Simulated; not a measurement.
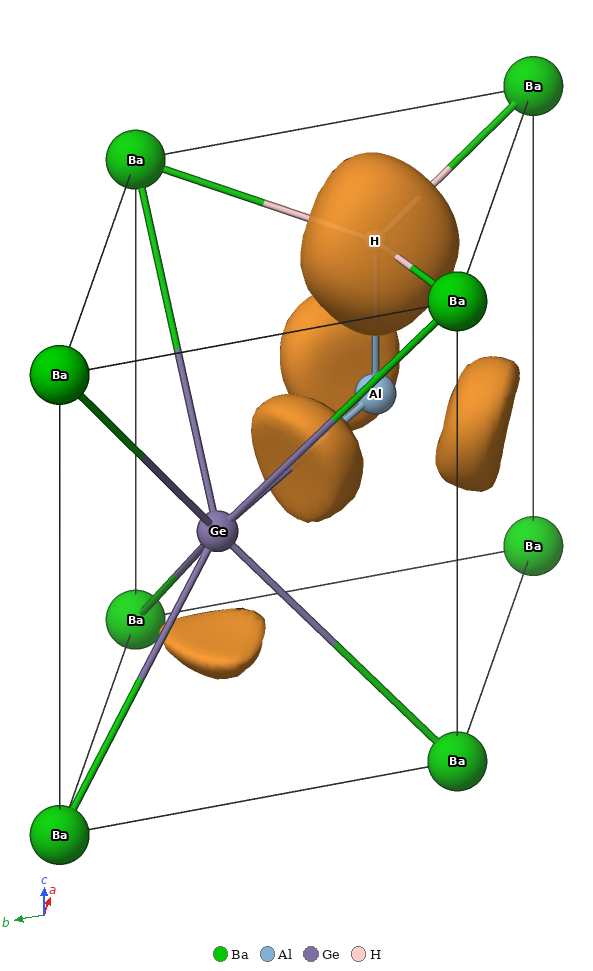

BaAlGeH. Isosurface of the ELF at 0.75 (orange), seen at an oblique angle. Core shells and regions of very low density are left out. Sticks mark near contacts.

Space group P3m1; not relaxed (largest force 0.3 eV/Å); computed pressure about −3 GPa in this cell.

Method: DFT PBE, scalar-relativistic, plane waves, PAW.

Core electrons are frozen (PAW), and the valence fields are smoothed inside the atomic spheres.

Q: Describe the localisation domains.

A: The ELF exceeds this value in three regions between bonded Al–Ge atoms (shared pairs), one region around a hydrogen nucleus and one lobe on Ge, pointing away from the bonds (lone pairs), counted in one cell of 4 atoms. Any copies at cell faces, edges or corners count once.

Values along the shortest contacts:
Al–H (1.86 Å): the ELF climbs to about 1 towards the hydrogen. Al–Ge (2.59 Å): the ELF peaks at about 0.90 between the atoms.

Q: Does the calculation make it a metal, or give it a gap?

A: It is gapped, with a Kohn–Sham gap of 0.72 eV on the k-point mesh (the band edges may lie off the mesh, which would make the gap smaller).

Run time: the PBE single point behind this (4 atoms in its input) took 19 s on one thread of Arm Neoverse V2, with a peak memory of 0.42 GiB. Command: `dft run input.yaml --threads 1 --pin off --max-ram 2048MiB --backend cpu --events-out ev --progress --plain --runs-dir out`. The host was shared, so the time is rough. The program was a development build.
